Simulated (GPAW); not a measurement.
## AlN (P6_3/mmc): changed settings of a GW run in GPAW

A base run on AlN (P6_3/mmc), then changed inputs.

Calculated with GPAW 26.7.0; LDA and many-body steps on it, plane waves.

## 1. Starting point

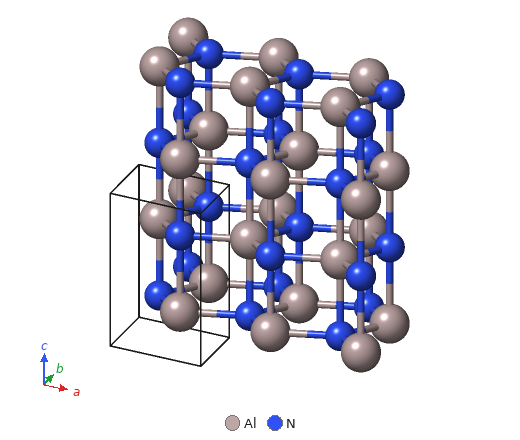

The starting structure, seen slightly off an axis (aluminium light grey, nitrogen blue). 3×2×2 cells are drawn.

Coordinates:

```
Al N
1.0
     3.31212    0.00000    0.00000
    -1.65606    2.86838    0.00000
     0.00000    0.00000    4.18756
Al N
2 2
Direct
  0.33333 0.66667 0.75000
  0.66667 0.33333 0.25000
  0.33333 0.66667 0.25000
  0.66667 0.33333 0.75000
```

The cell and positions are those that the Materials Project relaxed with its own functionals (PBE, PBE+U or r2SCAN), kept fixed. This is not the form that AlN usually takes at ambient conditions.

## 2. Base

This step: GPAW 26.7.0; G0W0 on LDA, plane waves, PAW.

G0W0 replaces the xc potential by the self-energy, built once from these orbitals. Only a window of levels is corrected, while the sums run over the empty bands that the input names.

File run.py:

```python
import json
import numpy as np
from gpaw.mpi import world
from gpaw.response.g0w0 import G0W0

gw = G0W0('full.gpw',
    filename='gw',
    kpts=[0],
    bands=(6, 10),
    ecut=60,
    nbands=41,
    integrate_gamma='WS',
    ppa=True)
gw.calculate()
res = {mode: {k: v for k, v in r.items() if k != 'sigma_eskwn'}
       for mode, r in gw.all_results.items()}

if world.rank == 0:
    with open('result.json', 'w') as f:
        json.dump(res, f, default=lambda x: x.tolist())
```

Run with:

```bash
$ mpirun -n 4 gpaw python run.py
```

Numbers of over 12 decimals in the logs are rounded to 6 here.

What it wrote:

```text
Using integrator: PointIntegrator
FrequencyGridDescriptor(from 0.000+0.000j to 0.000+27.211j eV, 2 points)
Nonperiodic BCs:  [False False False]
Using integrator: PointIntegrator
FrequencyGridDescriptor(from 0.000+0.000j to 0.000+27.211j eV, 2 points)
Nonperiodic BCs:  [False False False]
  ___  _ _ _
 |   || | | |
 | | || | | |
 |__ ||_____|
 |___|

BZ k-points: Symmetries present (total): 12

  [... matrices ...]
36 k-points: 3 x 3 x 4 Monkhorst-Pack grid + [0.000000,0.000000,1/8]
10 k-points in the irreducible part of the Brillouin zone
       k-points in crystal coordinates                weights
   0:     0.00000000    0.00000000    0.00000000          1/36
   1:     0.00000000    0.00000000    0.25000000          2/36
   2:     0.00000000    0.00000000    0.50000000          1/36
   3:     0.33333333    0.00000000   -0.25000000          6/36
   4:     0.33333333    0.00000000    0.00000000          6/36
   5:     0.33333333    0.00000000    0.25000000          6/36
   6:     0.33333333    0.00000000    0.50000000          6/36
   7:     0.33333333    0.33333333    0.00000000          2/36
   8:     0.33333333    0.33333333    0.25000000          4/36
   9:     0.33333333    0.33333333    0.50000000          2/36

Distributing spins, k-points and bands (1 x 1 x 4) over 4 processes
Number of blocks: 1

Quasi particle states:
k-points (IBZ indices): [0]
Band range: (6, 10)
  [... matrices ...]
Computational parameters:
Plane wave cut-off: 60 eV
Number of bands: 41
Coulomb cutoff: None
Broadening: 0.1 eV

fxc modes: GW
Kernel: RPA
Using Godby-Needs plasmon-pole approximation:
  Fitting energy: i*E0, E0 = 1.000 Hartree
Summing all q:

Calculating screened Coulomb potential
No Coulomb truncation
FrequencyGridDescriptor(from 0.000+0.000j to 0.000+27.211j eV, 2 points)
Removing empty qpoint cache files...

Calculating chi0 body with:
    Ground state adapter containing:
    Number of spins: 1
    Number of kpoints: 36
    Number of irreducible kpoints: 10
    Number of completely occupied states: 8
    Number of partially occupied states: 8
    Occupied states memory: 1.171875 M / cpu

    Linear response parametrization:
    q_c: [0.0, 0.0, 0.0]
    Number of frequency points: 2
    Planewave cutoff: 60.0
    Number of bands: 41
    Number of planewaves: 41
    Broadening (eta): 1e-06
    comm.size: 4
    kncomm.size: 4
    blockcomm.size: 1

    Memory estimate of potentially large arrays:
        chi0_wGG: 0.051300 M / cpu
Integrating chi0 body.

Symmetries of q_c:
    Direct symmetries (Uq -> q): 12
    Indirect symmetries (TUq -> q): 0
In total 12 allowed symmetries.

  [... matrices ...]
10 groups of equivalent kpoints. 72.222222% reduction.

Integral kind: response function
Integrating chi0 head and wings.

Symmetries of q_c:
    Direct symmetries (Uq -> q): 12
    Indirect symmetries (TUq -> q): 0
In total 12 allowed symmetries.

  [... matrices ...]
10 groups of equivalent kpoints. 72.222222% reduction.

Integral kind: response function wings

Calculating chi0 body with:
    Ground state adapter containing:
    Number of spins: 1
    Number of kpoints: 36
    Number of irreducible kpoints: 10
    Number of completely occupied states: 8
    Number of partially occupied states: 8
    Occupied states memory: 1.171875 M / cpu

[... the further q-points ...]

Results:
f:      Occupation numbers
eps:     KS-eigenvalues [eV]
vxc:     KS vxc [eV]
exx:     Exact exchange [eV]
sigma:   Self-energies [eV]
dsigma:  Self-energy derivatives
Z:       Renormalization factors
qp:      QP-energies [eV]

k-point 0 (0): (0.000, 0.000, 0.000)                GW
band       f     eps     vxc     exx   sigma  dsigma       Z      qp
                                                                   GW
   6   1.000   6.064 -17.561 -21.451   3.783  -0.248   0.801   5.978
   7   1.000   7.696 -18.539 -21.773   3.501  -0.242   0.805   7.912
   8   0.000  10.956 -14.565  -9.600  -3.569  -0.205   0.830  12.113
   9   0.000  11.922 -13.962  -8.323  -3.788  -0.194   0.837  13.472
```

Elapsed: 8.2 s, on 4 MPI ranks of Arm Neoverse V1, shared host; peak memory 0.94 GiB; 32 s of CPU time.

This step gave:

```
G0W0 gap on the points computed              : 4.201 eV
least direct G0W0 gap on the computed points : 4.201 eV
Z at the valence top                         : 0.8048
Z at the conduction bottom                   : 0.8298
starting gap on the mesh                     : 3.259 eV
k of the valence top                         : 0, 0, 0
k of the conduction bottom                   : 0, 0, 0
```

The gap on the mesh goes from 3.26 eV to 4.20 eV, a correction of +0.94 eV.

## 3. Fit frequency of the plasmon pole

run.py: that of step 2 with these lines changed.

```diff
@@ -9,6 +9,7 @@
     bands=(6, 10),
-    ecut=60,
-    nbands=41,
+    ecut=80,
+    nbands=64,
     integrate_gamma='WS',
-    ppa=True)
+    ppa=True,
+    E0=10.0)
 gw.calculate()
```

Run with:

```bash
$ mpirun -n 4 gpaw python run.py
```

What it wrote:

```text
Using integrator: PointIntegrator
FrequencyGridDescriptor(from 0.000+0.000j to 0.000+10.000j eV, 2 points)
Nonperiodic BCs:  [False False False]
Using integrator: PointIntegrator
FrequencyGridDescriptor(from 0.000+0.000j to 0.000+10.000j eV, 2 points)
Nonperiodic BCs:  [False False False]
  ___  _ _ _
 |   || | | |
 | | || | | |
 |__ ||_____|
 |___|

BZ k-points: Symmetries present (total): 12

  [... matrices ...]
36 k-points: 3 x 3 x 4 Monkhorst-Pack grid + [0.000000,0.000000,1/8]
10 k-points in the irreducible part of the Brillouin zone
       k-points in crystal coordinates                weights
   0:     0.00000000    0.00000000    0.00000000          1/36
   1:     0.00000000    0.00000000    0.25000000          2/36
   2:     0.00000000    0.00000000    0.50000000          1/36
[...]
8:     0.33333333    0.33333333    0.25000000          4/36
   9:     0.33333333    0.33333333    0.50000000          2/36

Distributing spins, k-points and bands (1 x 1 x 4) over 4 processes
Number of blocks: 1

Quasi particle states:
k-points (IBZ indices): [0]
Band range: (6, 10)
  [... matrices ...]
Computational parameters:
Plane wave cut-off: 80 eV
Number of bands: 64
Coulomb cutoff: None
Broadening: 0.1 eV

fxc modes: GW
Kernel: RPA
Using Godby-Needs plasmon-pole approximation:
  Fitting energy: i*E0, E0 = 0.367 Hartree
Summing all q:

Calculating screened Coulomb potential
No Coulomb truncation
FrequencyGridDescriptor(from 0.000+0.000j to 0.000+10.000j eV, 2 points)
Removing empty qpoint cache files...

Calculating chi0 body with:
    Ground state adapter containing:
    Number of spins: 1
    Number of kpoints: 36
    Number of irreducible kpoints: 10
    Number of completely occupied states: 8
    Number of partially occupied states: 8
    Occupied states memory: 1.171875 M / cpu

    Linear response parametrization:
    q_c: [0.0, 0.0, 0.0]
    Number of frequency points: 2
    Planewave cutoff: 80.0
    Number of bands: 64
    Number of planewaves: 61
    Broadening (eta): 1e-06
    comm.size: 4
    kncomm.size: 4
    blockcomm.size: 1

    Memory estimate of potentially large arrays:
        chi0_wGG: 0.113556 M / cpu
Integrating chi0 body.

Symmetries of q_c:
    Direct symmetries (Uq -> q): 12
    Indirect symmetries (TUq -> q): 0
In total 12 allowed symmetries.

  [... matrices ...]
10 groups of equivalent kpoints. 72.222222% reduction.

Integral kind: response function
Integrating chi0 head and wings.

Symmetries of q_c:
    Direct symmetries (Uq -> q): 12
    Indirect symmetries (TUq -> q): 0
In total 12 allowed symmetries.

  [... matrices ...]
10 groups of equivalent kpoints. 72.222222% reduction.

Integral kind: response function wings

Calculating chi0 body with:
    Ground state adapter containing:
    Number of spins: 1
    Number of kpoints: 36
    Number of irreducible kpoints: 10
    Number of completely occupied states: 8
    Number of partially occupied states: 8
    Occupied states memory: 1.171875 M / cpu

[... the further q-points ...]

Results:
f:      Occupation numbers
eps:     KS-eigenvalues [eV]
vxc:     KS vxc [eV]
exx:     Exact exchange [eV]
sigma:   Self-energies [eV]
dsigma:  Self-energy derivatives
Z:       Renormalization factors
qp:      QP-energies [eV]

k-point 0 (0): (0.000, 0.000, 0.000)                GW
band       f     eps     vxc     exx   sigma  dsigma       Z      qp
                                                                   GW
   6   1.000   6.064 -17.561 -21.451   3.573  -0.279   0.782   5.816
   7   1.000   7.696 -18.539 -21.773   3.212  -0.272   0.786   7.679
   8   0.000  10.956 -14.565  -9.600  -3.621  -0.231   0.813  12.047
   9   0.000  11.922 -13.962  -8.323  -3.903  -0.215   0.823  13.350
```

Run time: 9.8 s. Hardware: 4 MPI ranks; peak memory 0.95 GiB; 39 s of CPU time.

This step gave:

| Quantity | Value |
| --- | --- |
| G0W0 gap on the points computed | 4.367 eV |
| least direct G0W0 gap on the computed points | 4.367 eV |
| Z at the valence top | 0.7859 |
| Z at the conduction bottom | 0.8125 |
| starting gap on the mesh | 3.259 eV |
| k of the valence top | 0, 0, 0 |
| k of the conduction bottom | 0, 0, 0 |

Against G0W0 in GPAW (3×3×4 mesh, 41 bands, screening to 60 eV, Godby-Needs plasmon pole), the gap moves by +0.166 eV.

## 4. Unknown treatment of q = 0

run.py: that of step 3 with these lines changed.

```diff
@@ -11,5 +11,4 @@
     nbands=64,
-    integrate_gamma='WS',
-    ppa=True,
-    E0=10.0)
+    integrate_gamma='analytic',
+    ppa=True)
 gw.calculate()
```

Run with:

```bash
$ mpirun -n 4 gpaw python run.py
```

What it wrote:

```text

--- the script ended with ---
KeyError: 'analytic'
```

Elapsed: 12 s, on 4 MPI ranks; peak memory 0.48 GiB.

The run stopped with an error after 12 s.

The fault put into this input: unknown treatment of q = 0.

## 5. Side by side

Times are wall times on 4 MPI ranks of Arm Neoverse V1, shared host, good to a factor of about two.

| run | mesh | bands | screening cutoff (eV) | DFT gap (eV) | gap on the mesh (eV) | direct (eV) | time |
| --- | --- | --- | --- | --- | --- | --- | --- |
| base | 3×3×4 | 41 | 60 | 3.259 | 4.201 | 4.201 | 8.2 s |
| fit frequency of the plasmon pole | 3×3×4 | 64 | 80 | 3.259 | 4.367 | 4.367 | 9.8 s |

## 6. What came out

| Quantity | Value |
| --- | --- |
| base | 4.201 eV |
| fit frequency of the plasmon pole | 4.367 eV |
| known limits | not at the basis limit; coarse k mesh |

**Reading.** Fit frequency of the plasmon pole: +0.166 eV against base (keys changed: ecut_chi, nbands and E0; the shift is their joint effect). Bands and cutoff are finite, so the gap is not at the basis limit. The miss can reach some tenths of an eV and take either sign; the mesh is an error of its own. These stock PAW sets were not made for GW. In the G0W0 runs levels were corrected at 1 k point alone, so a gap called «on the mesh» is the least over those, and an edge elsewhere would be missed. The 3×3×4 mesh is coarse for this cell, which bears on the long-range parts of exchange and screening.

[Paths, hosts, dates, memory and timing lines, banners, echoed tables and standing remarks are left out of the program output.]

[Logs are printed without paths, hosts, clocks, repeated set-up lines and the standing remarks that a program may print on its own settings, such as how far it seeks lower states.]

[Runs of the session that timed out or met a known fault of the program may be left out.]

[Hosts, paths, dates, database ids (printed as entryN), source tags and the programs' standing remarks are cut or masked in the printed files.]
